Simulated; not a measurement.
**Run report: Li$_{2}$Nb$_{2}$O$_{7}$ (charge −2), single-point calculation**

Li$_{2}$Nb$_{2}$O$_{7}$ (defect cell, 11 atoms in the cell, total charge −2), computed with DFT LDA, scalar-relativistic, plane waves, PAW, PAW set soft_1, no spin polarisation.

The structure derives from an entry of the Crystallography Open Database. Figures and captions count atoms from 1; the log counts them from 0 in places.

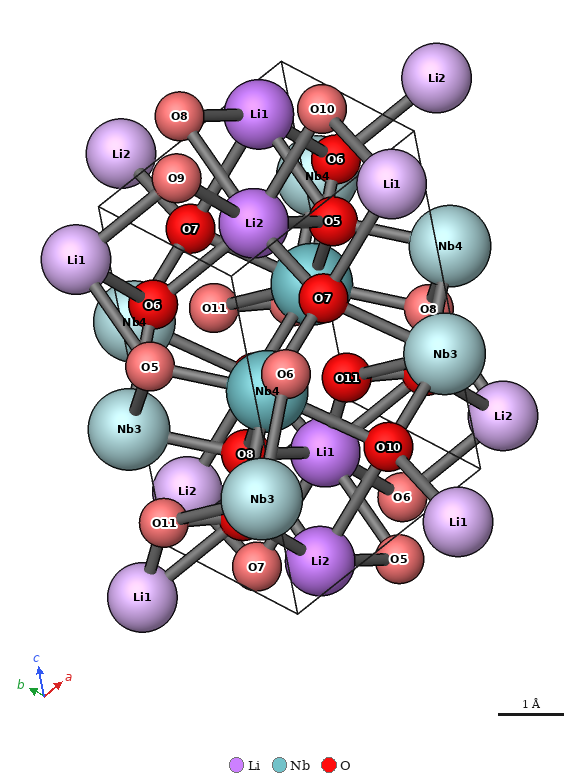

The input geometry (ball-and-stick view of the reduced cell, seen slightly off an axis; neighbours outside the cell are drawn fainter; atoms are numbered from 1 in the order of the input).

### Input file
```yaml
crystal:
  lattice:
    - [2.5726161395, 1.4853006207, 4.6202390281]
    - [-2.5726161395, 1.4853006207, 4.6202390281]
    - [0.0, -2.9706012413, 4.6202390281]
  atoms:
    - { symbol: Li, position: [0.3566558827, 0.3566558827, 0.3566558827] }
    - { symbol: Li, position: [0.6433441173, 0.6433441173, 0.6433441173] }
    - { symbol: Nb, position: [0.1440506239, 0.1440506239, 0.1440506239] }
    - { symbol: Nb, position: [0.8559493761, 0.8559493761, 0.8559493761] }
    - { symbol: O, position: [0.560264296, 0.9564713529, 0.219967447] }
    - { symbol: O, position: [0.219967447, 0.560264296, 0.9564713529] }
    - { symbol: O, position: [0.9564713529, 0.219967447, 0.560264296] }
    - { symbol: O, position: [0.439735704, 0.0435286471, 0.780032553] }
    - { symbol: O, position: [0.780032553, 0.439735704, 0.0435286471] }
    - { symbol: O, position: [0.0435286471, 0.780032553, 0.439735704] }
    - { symbol: O, position: [-0.3682891091, 1.3682147969, 0.3407461437] }
total_charge: -2
basis:
  ecutwfc: 420
kpoints:
  mp_grid: { grid: [6, 6, 6] }
hamiltonian:
  xc: lda
  pseudopotentials: { kind: paw, paw: { folder: soft_1 } }
scf:
  occupations: { method: gaussian, width: 0.05 }
output:
  forces: true
  stress: true
  eigenvalues: true
  write_density: true
  write_potential: true
  elf: true
  volumetric_format: npy
```

Run on 4 threads of Arm Neoverse V2, 24 GiB of memory available, shared host.

Run as:
```bash
dft run input.yaml --threads 4 --pin off --max-ram 8192MiB --backend cpu --events-out ev --progress --plain --runs-dir out
```

### What the program printed
```
Warning: [file] the record states the generating functional pbe (its physics header spells it `PBE`), which answers neither for hamiltonian.xc's functional nor for the lda family's — results may be inconsistent (PPs are generated against a specific XC)
Warning: [file] the record states the generating functional pbe (its physics header spells it `PBE`), which answers neither for hamiltonian.xc's functional nor for the lda family's — results may be inconsistent (PPs are generated against a specific XC)
Warning: [file] the record states the generating functional pbe (its physics header spells it `PBE`), which answers neither for hamiltonian.xc's functional nor for the lda family's — results may be inconsistent (PPs are generated against a specific XC)
Engine: dft, aarch64-unknown-linux-gnu
Pseudopotentials: kind: paw
Pseudopotential: Li, paw, valence charge 3, recommended cutoff 420 eV (normal), [file]
Pseudopotential: Nb, paw, valence charge 13, recommended cutoff 420 eV (normal), [file]
Pseudopotential: O, paw, valence charge 6, recommended cutoff 420 eV (normal), [file]
Functional definition: SPW92
  exchange = slater_x
  correlation = pw_c
Crystal: 11 atoms, lattice volume = 105.927 Å³
Basis set: ecut = 420 eV, 2079 PW (Γ)
Bands: 49, of which v1, the nominal top of the filled ones, is band 38 counted from 1 (37 counted from 0)
Symmetry: 1 space group operations
Space group: P1 (ITA 1), of the structure as read, at distance tolerance 4.7e-5 Å
k-points: 112 of 216 (time reversal used)
Non-local potential: Li, projectors of the file, l = 0: 3, l = 1: 2, l = 2: 1
Non-local potential: Nb, projectors of the file, l = 0: 3, l = 1: 2, l = 2: 2, l = 3: 1
Non-local potential: O, projectors of the file, l = 0: 2, l = 1: 2, l = 2: 1
PAW form: soft (Blöchl's): semilocal exchange-correlation on the pseudo side does not see the compensation charge
PAW frozen core: Nb, regenerated for the run's functional, and the local potential with it (the file was generated under x = pbe(κ = 0.804, μ = 0.2195149727645171), c = pbe(β = 0.06672455060314922))
PAW frozen core: O, regenerated for the run's functional, and the local potential with it (the file was generated under x = pbe(κ = 0.804, μ = 0.2195149727645171), c = pbe(β = 0.06672455060314922))
PAW one-centre angular grid: Li, 110 points (default); XC on 64 Gauss nodes
PAW one-centre angular grid: Nb, 590 points (default); XC on 64 Gauss nodes
PAW one-centre angular grid: O, 110 points (default); XC on 64 Gauss nodes
Initial density: superposition of atomic densities (chi_scale 0.1, normalization cell, long waves kept (reshape's long-wave potential 0.03 eV rms))
Initial wavefunctions: pseudopotential atomic-orbital guess
Functional: x = slater, c = lda
SCF iter   1: F=—  HF=-13157.996017 eV  |F-HF|=—  |Δ(HF+E_count)|=         —  Δρ=8.68e-2  dr2=8.91e0  ethr=3.10e-3  ⟨swp⟩=6.0  Hψ=23111  notcnv=0  defer=6
preconditioner: auto → Kerker (q_TF=auto, 2.581 Å⁻¹)  [metal: Δε(μ)=0.006 eV  Ē_g=13.268 eV  σ=0.050 eV  W_gap=0.06  n_scr=26 (ndim 8)  ℏωp=27.0 eV  f_vac=0.000  D(μ)=5.17/eV (n_scr^D=58)]
SCF iter   2: F=—  HF=-13156.749430 eV  |F-HF|=—  |Δ(HF+E_count)|=    1.25e0  Δρ=4.80e-2  dr2=3.24e0  ethr=3.10e-3  ⟨swp⟩=2.0  Hψ=10083  notcnv=0  defer=669
SCF iter   3: F=—  HF=-13155.942607 eV  |F-HF|=—  |Δ(HF+E_count)|=   8.07e-1  Δρ=9.44e-3  dr2=2.36e-1  ethr=3.10e-3  ⟨swp⟩=2.0  Hψ=8520  notcnv=0  defer=669
SCF iter   4: F=—  HF=-13155.870637 eV  |F-HF|=—  |Δ(HF+E_count)|=   7.20e-2  Δρ=3.83e-3  dr2=3.82e-2  ethr=3.11e-4  ⟨swp⟩=2.0  Hψ=6925  notcnv=0  defer=672
SCF iter   5: F=—  HF=-13155.858150 eV  |F-HF|=—  |Δ(HF+E_count)|=   1.25e-2  Δρ=1.36e-3  dr2=2.59e-3  ethr=5.03e-5  ⟨swp⟩=2.0  Hψ=7464  notcnv=0  defer=672
SCF iter   6: F=—  HF=-13155.857518 eV  |F-HF|=—  |Δ(HF+E_count)|=   6.33e-4  Δρ=5.21e-4  dr2=3.41e-4  ethr=3.41e-6  ⟨swp⟩=2.0  Hψ=7952  notcnv=0  defer=672
SCF iter   7: F=—  HF=-13155.857443 eV  |F-HF|=—  |Δ(HF+E_count)|=   7.49e-5  Δρ=1.47e-4  dr2=3.66e-5  ethr=4.49e-7  ⟨swp⟩=2.0  Hψ=7948  notcnv=0  defer=672
SCF iter   8: F=—  HF=-13155.857439 eV  |F-HF|=—  |Δ(HF+E_count)|=   4.19e-6  Δρ=4.12e-5  dr2=3.12e-6  ethr=4.81e-8  ⟨swp⟩=2.0  Hψ=7174  notcnv=0  defer=672
SCF iter   9: F=—  HF=-13155.857438 eV  |F-HF|=—  |Δ(HF+E_count)|=   7.57e-7  Δρ=1.44e-5  dr2=3.85e-7  ethr=4.11e-9  ⟨swp⟩=2.1  Hψ=7343  notcnv=0  defer=672
SCF iter  10: F=-13155.857438 eV  HF=-13155.857438 eV  |F-HF|=3.12e-8  |Δ(HF+E_count)|=   8.25e-8  Δρ=6.02e-6  dr2=5.26e-8  ethr=1.32e-10  ⟨swp⟩=16.9  Hψ=40796  notcnv=0
SCF 1 converged in 10 iterations: F = -13155.857438 eV  dr2 = 5.26e-8
  greatest PAW one-centre occupation: 1.001 electrons in one spin orbital (limit 2), on the Li atom at site 0 (counted from 0), in its partial waves of l = 0
```

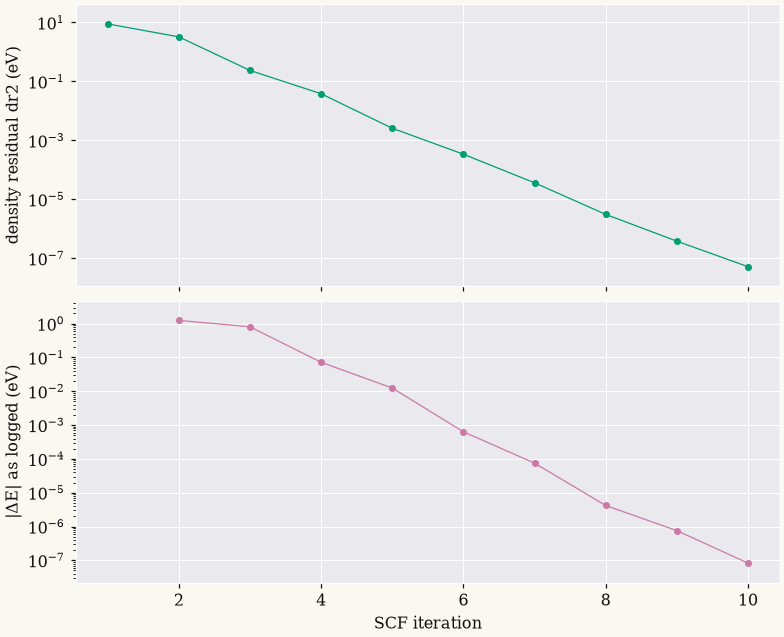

Convergence of the self-consistent field: density residual dr2 and size of the energy change against the SCF iteration. The residual falls at every step.

```
SCF converged after 10 iterations
Free energy (F): -13155.857438 eV
Harris-Foulkes:  -13155.857438 eV  (|F-HF|=3.12e-8)
Internal energy: -13155.848840 eV  (E = F + TS)
E sigma→0 (E₀):  -13155.853139 eV
Entropy (-TS):   -0.008597 eV (-0.782 meV/atom)
Fermi energy:    12.471196 eV
--- Per-component energies (eV) ---
  E_band       = -446.973644
  E_kinetic    = 2024.328528
  E_local      = -4694.241010  (includes V_loc(G=0)·N_el)
  E_nonlocal   = 549.132510
  E_hartree    = 1680.539363
  E_xc         = -866.710285
  E_vxc        = -1092.338100  (∫ρ·V_xc dr)
  E_paw        = -7060.444913  (= ΣΔE_a)
  E_vpaw       = -594.941328  (= ΣTr[D̂ρ^β])
  E_aug_tail   = 0.006336  (compensation charges beyond the density's cutoff)
  E_ewald      = -4789.989208
  E_core_change = 1.529838  (= ΣΔE_core)
  E_smearing   = -0.008597  (= −TS)
  E_closure    = 0.000000  (closes the sum)
  E_deformation_potential = -36.970342  (in the stress; not in F)
  Σ components = -13155.857438   (vs F -13155.857438, Δ=0.00e0)
--- Forces (eV/Å), atoms counted from 1 ---
  atom   1  Li    -2.15505983    -1.97118365    -3.87045799
  atom   2  Li    -0.12846843     0.20763616    -0.11772396
  atom   3  Nb     1.99562433    -1.20740395     3.14947983
  atom   4  Nb    -0.32503446     1.24276638    -0.02244131
  atom   5  O     -0.44412189    -1.44013149     0.94342757
  atom   6  O      1.77765781     0.84410553     1.45898138
  atom   7  O      0.07994217     0.41553491     2.89563714
  atom   8  O      0.43868328    -0.64951863    -1.14612558
  atom   9  O     -2.97986067     7.99166672    -5.38981417
  atom  10  O      1.19000759    -1.92185344    -1.50536332
  atom  11  O      0.55057628    -3.51175416     3.60435731
  max |Σ_I F_I| component: 1.36e-4 eV/Å
--- Stress (GPa, compression-positive) ---
       12.121104      -1.862212      10.308122
       -1.862211      23.471257       0.596372
       10.308121       0.596378       9.321773
  P = ⅓ Tr σ = 14.9714 GPa (149.714 kbar)
--- Band table (eV; the first three rows and the last of 112) ---
  k-point 0: bands = ["-44.7588", "-44.6380", "-34.5595", "-33.7459", "-21.8968", "-21.6583", "-21.2161", "-21.0544", "-21.0233", "-20.8185", "-15.5187", "-8.7297", "-7.8810", "-7.5558", "-7.2538", "-7.1870", "-5.3214", "1.3587", "1.4750", "1.6090", "3.8791", "4.2072", "4.4420", "4.6019", "4.6999", "5.1539", "5.2996", "5.8424", "6.1467", "6.5947", "6.8905", "7.0445", "7.2584", "7.4102", "7.5937", "8.8415", "9.1195", "12.4670", "12.8296", "13.0779", "13.2624", "13.3157", "13.6259", "15.2710", "16.3868", "16.6523", "16.9775", "17.2884", "17.6037"]
  k-point 1: bands = ["-44.7528", "-44.6441", "-34.5595", "-33.7459", "-21.9116", "-21.6366", "-21.2130", "-21.0875", "-21.0061", "-20.8164", "-15.5095", "-8.6638", "-7.9118", "-7.6205", "-7.2898", "-7.1242", "-5.3051", "1.3055", "1.4814", "1.6344", "3.7346", "4.1948", "4.2758", "4.6993", "4.8740", "5.1705", "5.3086", "5.6061", "6.4787", "6.6439", "6.7097", "7.0748", "7.1967", "7.4395", "7.6105", "8.8798", "9.1130", "12.3307", "12.6519", "13.1135", "13.2932", "13.4591", "13.7224", "15.3150", "16.1812", "16.7641", "16.9988", "17.2514", "17.7376"]
  k-point 2: bands = ["-44.7380", "-44.6592", "-34.5595", "-33.7460", "-21.9394", "-21.5842", "-21.2241", "-21.1513", "-20.9499", "-20.8297", "-15.4923", "-8.4732", "-7.9308", "-7.7137", "-7.4973", "-7.0502", "-5.2086", "1.2012", "1.4724", "1.6442", "3.6696", "3.9593", "4.1904", "4.5740", "5.1386", "5.2344", "5.5356", "5.6587", "6.1995", "6.6049", "6.9084", "7.1443", "7.1979", "7.4262", "7.4930", "8.8872", "9.2124", "12.1667", "12.4237", "13.1041", "13.2626", "13.6648", "13.9072", "15.2807", "16.0080", "16.7541", "16.9983", "17.4143", "18.1066"]
  k-point 111: bands = ["-44.7582", "-44.6386", "-34.5596", "-33.7460", "-21.9011", "-21.6616", "-21.2182", "-21.0632", "-21.0275", "-20.8025", "-15.5107", "-8.5078", "-7.8957", "-7.6298", "-7.4163", "-7.1745", "-5.2957", "1.3890", "1.5384", "1.7760", "4.0456", "4.2060", "4.2521", "4.6348", "4.8377", "5.1785", "5.2751", "5.6027", "5.7044", "6.3078", "6.8087", "6.8549", "7.2041", "7.3599", "7.5675", "8.8493", "9.3063", "12.5021", "12.9112", "13.1275", "13.3114", "13.5197", "13.6918", "16.2611", "16.5921", "16.7705", "16.9096", "17.1067", "17.7277"]
```

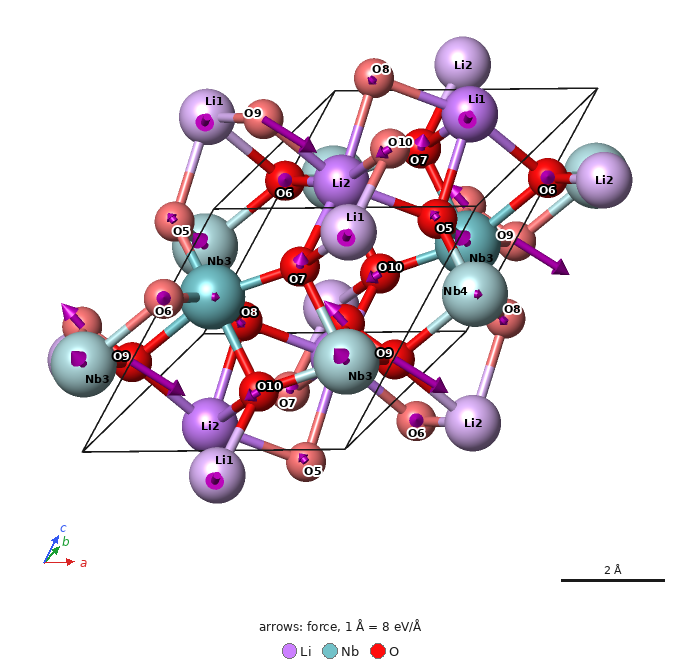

Forces on the atoms as pink arrows (ball-and-stick view of the reduced cell, seen at an oblique angle; neighbours outside the cell are drawn fainter; atoms are numbered from 1 in the order of the input); the smallest are left out. The largest act on O9 (10.09 eV/Å); O11 (5.06 eV/Å); Li1 (4.85 eV/Å); Nb3 (3.92 eV/Å). The geometry is not a stationary point of this energy.

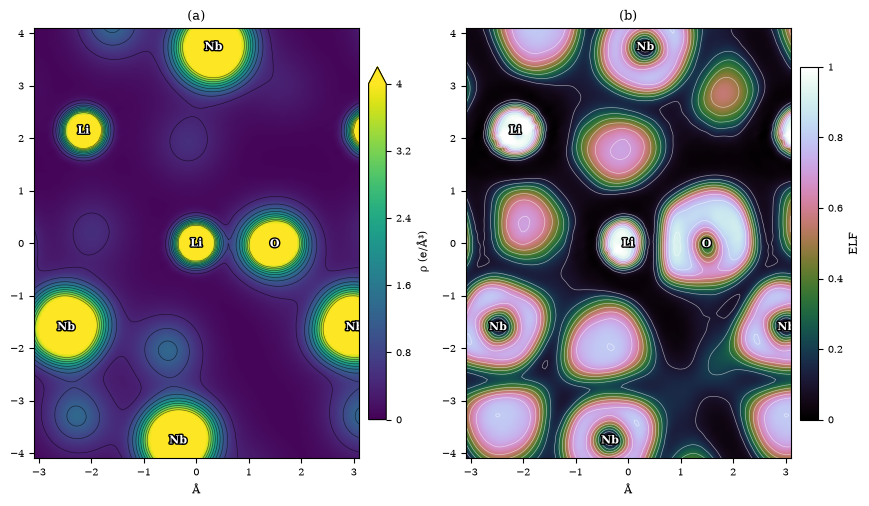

(a) valence electron density; (b) electron localisation function on the (011̄) plane of the calculation cell. The section cuts through Li, Nb and O sites. Li–O (1.50 Å): ρ at the midpoint is about 1.2 e/Å³; the ELF is about 0.75 at the midpoint. Away from the nuclei the density in this plane falls to 0.04 e/Å³ at its lowest. The strong features right at Li and Nb lie inside the PAW spheres (semicore, d or f shells) and say nothing about bonding. Core electrons are frozen (PAW), so the fields are smoothed inside the atomic spheres.

### Results in brief

- outcome: converged
- electrons treated: 76
- free energy: −13155.8574 eV
- Fermi energy: 12.471 eV
- gap on the k-point mesh: none (metallic)
- pressure: 14.97 GPa
- largest force (length of the vector): 10.089 eV/Å
- wall time: 23 s (CPU time 89 s)
- peak memory: 0.68 GiB

### Remarks

Warnings of the run: the PAW datasets were made with another functional.
